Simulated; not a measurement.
# CsPbCl3: convergence and level of theory in optics

Aim: to see which settings the spectrum of CsPbCl3 depends on, and what each costs.

Main program and level: unnamed code; DFT, PBE, plane-wave PAW, default files, scalar-relativistic, independent-particle optical response without local fields.

## Step 1: The starting structure

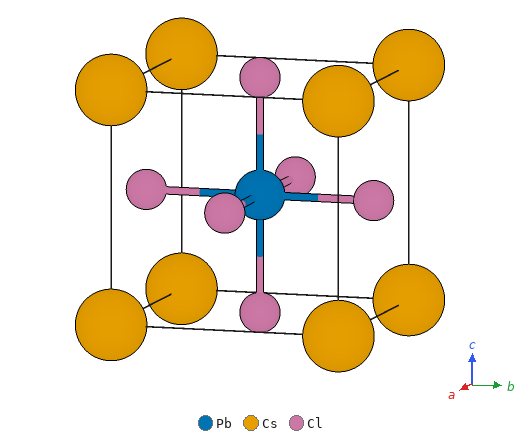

Start, viewed slightly off an axis; lead blue, caesium orange, chlorine pink. Some periodic images of atoms are drawn too.

## Step 2: Spectrum

With the density converged, the vertical transitions are summed over the zone.

input.yaml reads:

```yaml
crystal:
  lattice:
    - [5.605, 0.0, 0.0]
    - [0.0, 5.605, 0.0]
    - [0.0, 0.0, 5.605]
  atoms:
    - { symbol: Pb, position: [0.5, 0.5, 0.5] }
    - { symbol: Cs, position: [0.0, 0.0, 0.0] }
    - { symbol: Cl, position: [0.5, 0.0, 0.5] }
    - { symbol: Cl, position: [0.0, 0.5, 0.5] }
    - { symbol: Cl, position: [0.5, 0.5, 0.0] }
kpoints:
  mp_grid: { grid: [4, 4, 4] }
scf:
  occupations: { method: fixed }
hamiltonian:
  xc: pbe
  pseudopotentials: { kind: paw }
output:
  optics:
    e_range: [0, 22]
    de: 0.05
    sigma: 0.15
    nscf_kmesh: { grid: [6, 6, 6] }
    bands: { spectra_wanted_up_to: 22 }
```

Launch:

```sh
> dft run input.yaml --threads 4 --pin off --max-ram 8192MiB --backend cpu --events-out ev --progress --plain --runs-dir out
```

Numbers of over 12 decimals in the logs are rounded to 6 here.

The log of the run:

```text
[...]
Crystal: 5 atoms, lattice volume = 176.087 Å³
Basis set: ecut = 420 eV, 3407 PW (Γ)
Bands: 27, of which v1, the nominal top of the filled ones, is band 22 counted from 1 (21 counted from 0)
[...]
Space group: Pm-3m (ITA 221), of the structure as read, at distance tolerance 5.6e-5 Å
k-points: 10 of 64
[...]
preconditioner: auto → Resta (q_TF=auto, 2.165 Å⁻¹)  ε∞=2.9  [insulator: Δε(μ)=1.936 eV  Ē_g=13.256 eV  n_scr=26 (ndim 8)  ℏωp=18.1 eV  f_vac=0.062  ε∞_Penn≈2.9]
[...]
SCF 1 converged in 8 iterations: F = -20823.254648 eV  dr2 = 3.55e-12
[...]
SCF converged after 8 iterations
Free energy (F): -20823.254648 eV
[...]
Fermi energy:    4.122120 eV
[...]
(head of the table of spectra)
# eps_inf(xx yy zz) = 4.298488 4.298488 4.298488
# eps_inf_bands = all
# eps_inf_summed_bands(xx yy zz) = 4.274234 4.274234 4.274234
# eps_inf_completed(xx yy zz) = 4.298488 4.298488 4.298488
# k_sum = mesh_cells
# eps2_relative_error = 0.0006
# eps_inf_relative_error = 0.0038
# f_sum_n_eff(xx yy zz) = 38.110328 38.110328 38.110328 of n_electrons = 44.000000
# f_sum_n_eff_momentum_only(xx yy zz) = 39.195281 39.195281 39.195281
# n_bands = 103
# n_bands_set_by = photon_energy
# valid_up_to_ev = 28.647096
# evaluated_top_ev = 51.850000
# all_electron_strengths = true
# band_completion = completed
# lanczos_steps = 6
# wanted_up_to_ev = 22.000000
# change_inside_cells = 0.0002 (estimated)
```

The job ended after 8.9 s (4 threads of AMD EPYC 9R45, shared host; peak memory 1.6 GiB).

Read-outs, printed or worked out from the files:

```
electronic dielectric constant ε∞, mean over x, y and z (by symmetry where fewer were run)                                                          : 4.298
absorption onset, first axis (α over 10⁴ cm⁻¹, or the direct gap if that lies higher)                                                               : 1.954 eV
main peak of Im epsilon, first axis                                                                                                                 : 7.986 eV
photocurrent from vertical transitions in a film 500 nm thick on a perfect mirror (two passes), AM1.5G, no front reflection, all carriers collected : 15.20 mA/cm²
least direct gap on the mesh                                                                                                                        : 1.926 eV
bands summed                                                                                                                                        : 103
spectra valid up to                                                                                                                                 : 28.65 eV
program's estimate of the k-sum error in Im epsilon                                                                                                 : 0.06 %
electrons in the f-sum                                                                                                                              : 38.11
```

The Im ε, any direction has structure finer than the step of the table below, so its rows give means over 1 eV, whole bins alone (the curve runs from 0 to 22 eV). Peaks (eV: height): 4.7: 3.58, 8.0: 3.88, 10.9: 3.67, 12.2: 2.42, 13.8: 3.47, 14.4: 3.76.

Table of Im ε, any direction by photon energy; means over each step:

```
photon energy (eV)  Im ε, any direction
                 1                    0
                 2                0.396
                 3                 2.04
                 4                 3.25
                 5                 3.43
                 6                 2.53
                 7                 2.10
                 8                 3.06
                 9                 2.00
                10                 1.63
                11                 2.80
                12                 2.11
                13                 2.61
                14                 3.24
                15                 1.57
                16                 1.03
                17                0.944
                18                0.554
                19                0.556
                20                0.511
                21                0.431
```

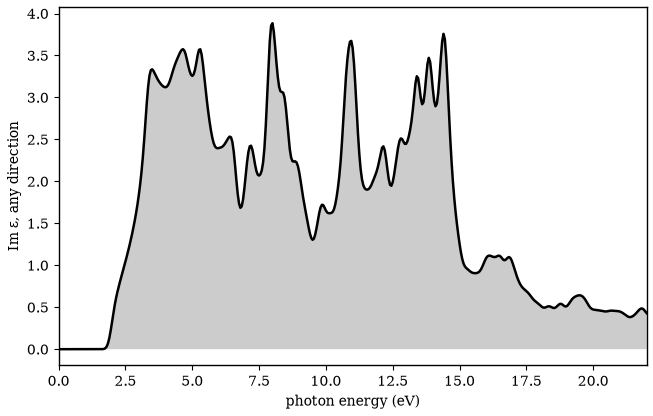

Im ε, any direction, plotted against photon energy.

## Step 3: Sum at the mesh points, 6×6×6

How good is the plain sum over mesh points?

input.yaml, as its differences from that of step 2:

```diff
@@ -24,2 +24,3 @@
     nscf_kmesh: { grid: [6, 6, 6] }
+    kdotp_interpolation: "off"
     bands: { spectra_wanted_up_to: 22 }
```

The log of the run:

```text
[...]
Crystal: 5 atoms, lattice volume = 176.087 Å³
Basis set: ecut = 420 eV, 3407 PW (Γ)
Bands: 27, of which v1, the nominal top of the filled ones, is band 22 counted from 1 (21 counted from 0)
[...]
k-points: 10 of 64
[...]
SCF 1 converged in 8 iterations: F = -20823.254648 eV  dr2 = 3.55e-12
[...]
SCF converged after 8 iterations
Free energy (F): -20823.254648 eV
[...]
Fermi energy:    4.122120 eV
[...]
(head of the table of spectra)
# eps_inf(xx yy zz) = 4.453109 4.453109 4.453109
# eps_inf_bands = all
# eps_inf_summed_bands(xx yy zz) = 4.428855 4.428855 4.428855
# eps_inf_completed(xx yy zz) = 4.453109 4.453109 4.453109
# k_sum = mesh_points (output.optics.kdotp_interpolation: off)
# eps_inf_relative_error = 0.0635
# f_sum_n_eff(xx yy zz) = 38.207722 38.207722 38.207722 of n_electrons = 44.000000
# f_sum_n_eff_momentum_only(xx yy zz) = 39.289295 39.289295 39.289295
# n_bands = 103
# n_bands_set_by = photon_energy
# valid_up_to_ev = 28.647096
# evaluated_top_ev = 51.800000
# all_electron_strengths = true
# band_completion = completed
# lanczos_steps = 6
# wanted_up_to_ev = 22.000000
```

The job ended after 3.4 s (4 threads; peak memory 0.73 GiB).

Read-outs, printed or worked out from the files:

* electronic dielectric constant ε∞, mean over x, y and z (by symmetry where fewer were run): 4.453
* electrons in the f-sum: 38.21

The sum runs over mesh points 0.19 Å⁻¹ apart with no interpolation, so peaks are partly noise of the mesh and static values carry its error.

The Im ε has structure finer than the step of the table below, so its rows give means over 1 eV, whole bins alone (the curve runs from 0 to 22 eV). Peaks (eV: height): base run 4.7: 3.58, 8.0: 3.88, 10.9: 3.67, 12.2: 2.42, 13.8: 3.47, 14.4: 3.76; sum at the mesh points, 6×6×6 3.0: 5.10, 3.6: 5.68, 4.3: 4.15, 5.8: 3.80, 8.0: 3.87, 11.0: 4.08, 14.4: 3.90.

The runs together. Im ε against photon energy; means over each step:

```
photon energy (eV)  base run  sum at the mesh points, 6×6×6
                 1         0                         1.1e-5
                 2     0.396                          0.732
                 3      2.04                           2.24
                 4      3.25                           3.41
                 5      3.43                           2.99
                 6      2.53                           2.73
                 7      2.10                           2.24
                 8      3.06                           2.95
                 9      2.00                           2.04
                10      1.63                           1.69
                11      2.80                           2.74
                12      2.11                           2.06
                13      2.61                           2.65
                14      3.24                           3.24
                15      1.57                           1.58
                16      1.03                           1.01
                17     0.944                          0.934
                18     0.554                          0.583
                19     0.556                          0.538
                20     0.511                          0.534
                21     0.431                          0.417
```

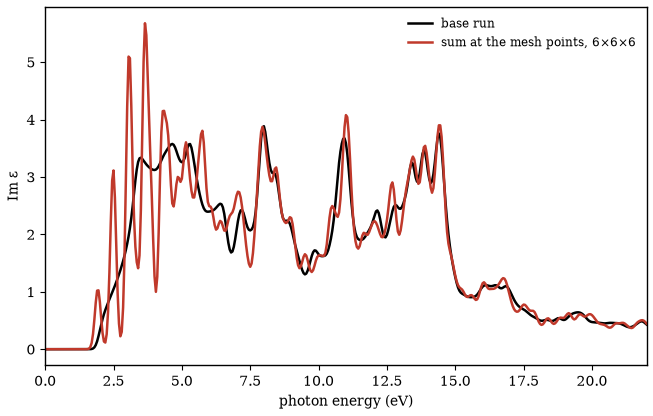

Im ε, plotted against photon energy.

ε∞ goes from 4.30 to 4.45 and the least direct gap stays at 1.93 eV, in 39 % of the base run's time.

## Step 4: Norm-conserving files

Against step 2, at the same geometry, the potentials and the cutoff change.

Another family of potentials for the same physics.

This step: DFT, PBE, plane waves, norm-conserving files, scalar-relativistic, independent-particle optical response without local fields.

input.yaml, as its differences from that of step 3:

```diff
@@ -17,3 +17,3 @@
   xc: pbe
-  pseudopotentials: { kind: paw }
+  pseudopotentials: { kind: nc }
 output:
@@ -24,3 +24,2 @@
     nscf_kmesh: { grid: [6, 6, 6] }
-    kdotp_interpolation: "off"
     bands: { spectra_wanted_up_to: 22 }
```

The cutoff isn't typed and follows the default for these files.

The log of the run:

```text
[...]
Crystal: 5 atoms, lattice volume = 176.087 Å³
Basis set: ecut = 850 eV, 9843 PW (Γ)
Bands: 27, of which v1, the nominal top of the filled ones, is band 22 counted from 1 (21 counted from 0)
[...]
k-points: 10 of 64
[...]
SCF 1 converged in 8 iterations: F = -4236.720687 eV  dr2 = 3.46e-9
[...]
SCF converged after 8 iterations
Free energy (F): -4236.720687 eV
[...]
Fermi energy:    4.207787 eV
[...]
(head of the table of spectra)
# eps_inf(xx yy zz) = 4.305196 4.305196 4.305196
# eps_inf_bands = all
# eps_inf_summed_bands(xx yy zz) = 4.279778 4.279778 4.279778
# eps_inf_completed(xx yy zz) = 4.305196 4.305196 4.305196
# k_sum = mesh_cells
# eps2_relative_error = 0.0006
# eps_inf_relative_error = 0.0038
# f_sum_n_eff(xx yy zz) = 38.793882 38.793882 38.793882 of n_electrons = 44.000000
# f_sum_n_eff_momentum_only(xx yy zz) = 42.364895 42.364895 42.364895
# n_bands = 103
# n_bands_set_by = photon_energy
# valid_up_to_ev = 28.665248
# evaluated_top_ev = 51.850000
# band_completion = completed
# lanczos_steps = 11
# wanted_up_to_ev = 22.000000
# change_inside_cells = 0.0002 (estimated)
```

Run time: 16 s. Hardware: 4 threads; peak memory 2.3 GiB; 63 s of CPU time.

Read-outs, printed or worked out from the files:

* electronic dielectric constant ε∞, mean over x, y and z (by symmetry where fewer were run): 4.305
* absorption onset, first axis (α over 10⁴ cm⁻¹, or the direct gap if that lies higher): 1.965 eV
* main peak of Im epsilon, first axis: 7.990 eV
* photocurrent from vertical transitions in a film 500 nm thick on a perfect mirror (two passes), AM1.5G, no front reflection, all carriers collected: 14.93 mA/cm²
* least direct gap on the mesh: 1.938 eV
* spectra valid up to: 28.67 eV
* electrons in the f-sum: 38.79

The Im ε has structure finer than the step of the table below, so its rows give means over 1 eV, whole bins alone (the curve runs from 0 to 22 eV). Peaks (eV: height): base run 4.7: 3.58, 8.0: 3.88, 10.9: 3.67, 12.2: 2.42, 13.8: 3.47, 14.4: 3.76; norm-conserving files 5.3: 3.58, 8.0: 3.89, 10.9: 3.70, 12.2: 2.43, 13.8: 3.54, 14.4: 3.84.

The runs together. The Im ε by photon energy; means over each step:

```
photon energy (eV)  base run  norm-conserving files
                 1         0                      0
                 2     0.396                  0.383
                 3      2.04                   2.00
                 4      3.25                   3.24
                 5      3.43                   3.43
                 6      2.53                   2.54
                 7      2.10                   2.11
                 8      3.06                   3.06
                 9      2.00                   2.01
                10      1.63                   1.64
                11      2.80                   2.81
                12      2.11                   2.12
                13      2.61                   2.63
                14      3.24                   3.30
                15      1.57                   1.63
                16      1.03                   1.05
                17     0.944                  0.970
                18     0.554                  0.573
                19     0.556                  0.578
                20     0.511                  0.534
                21     0.431                  0.453
```

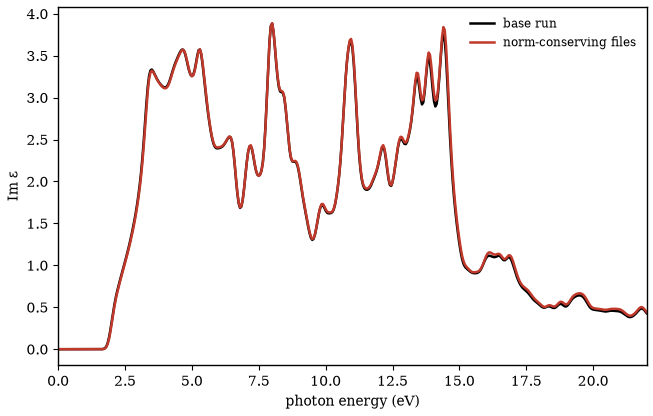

Im ε, plotted against photon energy.

ε∞ hardly moves (4.298 to 4.305), the least direct gap goes from 1.93 to 1.94 eV, the onset goes from 1.95 to 1.96 eV and the main peak stays at 7.99 eV, at 1.8 times the base run's time.

## Step 5: All-electron LAPW

The same functional with all electrons and no frozen core.

This step: DFT, PBE, all-electron LAPW, scalar-relativistic, independent-particle optical response without local fields.

input.yaml, as its differences from that of step 4:

```diff
@@ -17,3 +17,3 @@
   xc: pbe
-  pseudopotentials: { kind: nc }
+  pseudopotentials: { kind: all_electron, lapw: {} }
 output:
```

The log of the run:

```text
[...]
Crystal: 5 atoms, lattice volume = 176.087 Å³
Basis set: ecut = 242.363304 eV, 1503 PW (Γ), exchange–correlation at level 2
Bands: 65, of which v1, the nominal top of the filled ones, is band 54 counted from 1 (53 counted from 0)
[...]
k-points: 10 of 64
[...]
SCF 1 converged in 12 iterations: F = -817633.832053 eV  dr2 = 5.02e-12
[...]
SCF converged after 12 iterations
Free energy (F): -817633.832053 eV
[...]
Fermi energy:    5.881384 eV
[...]
(head of the table of spectra)
# eps_inf(xx yy zz) = 4.446454 4.446454 4.446454
# eps_inf_bands = summed_not_served
# eps_inf_summed_bands(xx yy zz) = 4.446454 4.446454 4.446454
# eps_inf_relative_error = 0.0632
# f_sum_n_eff(xx yy zz) = 52.648067 52.648067 52.648067 of n_electrons = 108.000000
# n_bands = 151
# n_bands_set_by = photon_energy
# valid_up_to_ev = 31.122372
# evaluated_top_ev = 280.550000
```

Wall time 16 s (4 threads); peak memory 1.1 GiB; 61 s of CPU time.

This step gave:

- electronic dielectric constant ε∞, mean over x, y and z (by symmetry where fewer were run): 4.446
- least direct gap on the mesh: 1.925 eV
- bands summed: 151
- spectra valid up to: 31.12 eV
- electrons in the f-sum: 52.65

The sum runs over mesh points 0.19 Å⁻¹ apart with no interpolation, so peaks are partly noise of the mesh and static values carry its error.

The Im ε has structure finer than the step of the table below, so its rows give means over 2 eV, whole bins alone (the curve runs from 0 to 22 eV). Peaks (eV: height): base run 4.7: 3.58, 8.0: 3.88, 10.9: 3.67, 12.2: 2.42, 13.8: 3.47, 14.4: 3.76; all-electron LAPW 3.0: 5.11, 3.6: 5.68, 4.3: 4.15, 5.8: 3.80, 8.0: 3.87, 11.0: 4.07, 14.4: 3.91.

The runs together. The Im ε by photon energy; means over each step:

```
photon energy (eV)  base run  all-electron LAPW
                 2     0.547              0.750
                 4      3.16               3.16
                 6      2.60               2.71
                 8      2.68               2.62
                10      2.00               1.97
                12      2.27               2.31
                14      2.87               2.86
                16      1.04               1.05
                18     0.609              0.599
                20     0.518              0.514
```

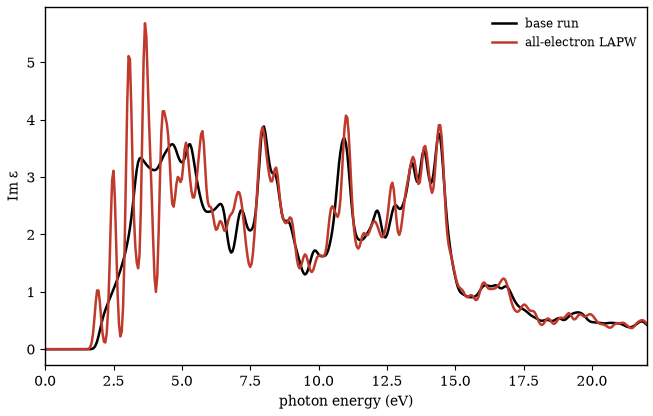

Im ε, plotted against photon energy.

ε∞ goes from 4.30 to 4.45 and the least direct gap hardly moves (1.926 to 1.925 eV), at 1.8 times the base run's time. This run lacks the estimate for the higher bands; the summed bands alone gave 4.27 in the other. Part of this change is the error of a sum at mesh points without interpolation, not the method.

## Step 6: The ladder

Times are for 4 threads of AMD EPYC 9R45, shared host. The runs compared:

```
no.                                              run  electronic dielectric constant ε∞, mean over x, y and z (by symmetry where fewer were run)  least direct gap on the mesh (eV)   time  memory (GiB)
  1                                         spectrum                                                                                       4.298                              1.926  8.9 s           1.6
  2  sum at the mesh points, 6×6×6 (k not converged)                                                                                       4.453                              1.926  3.4 s          0.73
  3                            norm-conserving files                                                                                       4.305                              1.938   16 s           2.3
  4              all-electron LAPW (k not converged)                                                                                       4.446                              1.925   16 s           1.1
```

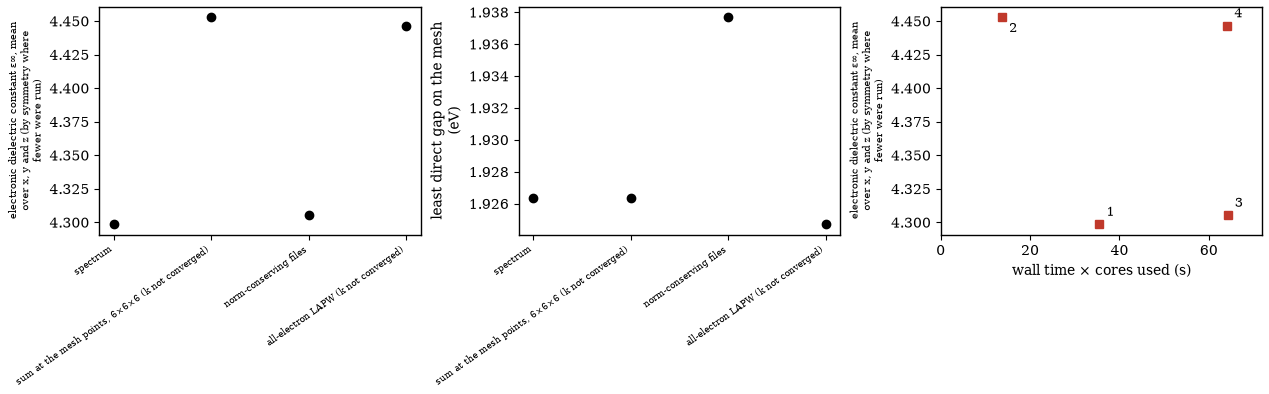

The series as plots; the last panel sets the first result against cost, with the runs numbered as in the table.

## Step 7: Outcome

| Item | Value |
| --- | --- |
| electronic dielectric constant ε∞, mean over x, y and z (by symmetry where fewer were run) (independent particles) | 4.30 |
| absorption onset, first axis (α over 10⁴ cm⁻¹, or the direct gap if that lies higher) | 1.95 eV |
| main peak of Im epsilon, first axis | 7.99 eV |
| photocurrent from vertical transitions in a film 500 nm thick on a perfect mirror (two passes), AM1.5G, no front reflection, all carriers collected | 15.2 mA/cm² |

In words: ε∞ moves most in “all-electron LAPW, against the summed bands alone” (+4 %, partly through the sum over k) and “sum at the mesh points, 6×6×6” (+4 %). It changes by under 1 % in “norm-conserving files”. The absorption coefficient passes 10⁴ cm⁻¹ at 1.95 eV, inside the visible range. Across the runs of step 6 the electronic dielectric constant ε∞, mean over x, y and z (by symmetry where fewer were run) runs from 4.30 (spectrum) to 4.45 (sum at the mesh points, 6×6×6 (k not converged)), while the wall time spans a factor of 4.7. Excitons and phonon-assisted transitions are missing, and so are local fields; PBE gaps are as a rule too small, which pulls the onset down and ε∞ up, while the missing spin-orbit coupling works the other way with such heavy atoms. In the base run ε includes the program's bounded estimate of what the bands above those summed add. Spin-orbit coupling is left out although heavy atoms are present.

[Logs are printed without paths, hosts, clocks, repeated set-up lines and the standing remarks that a program may print on its own settings, such as how far it seeks lower states.]

[Hosts, paths, dates, database ids (printed as entryN), source tags and the programs' standing remarks are cut or masked in the printed files.]
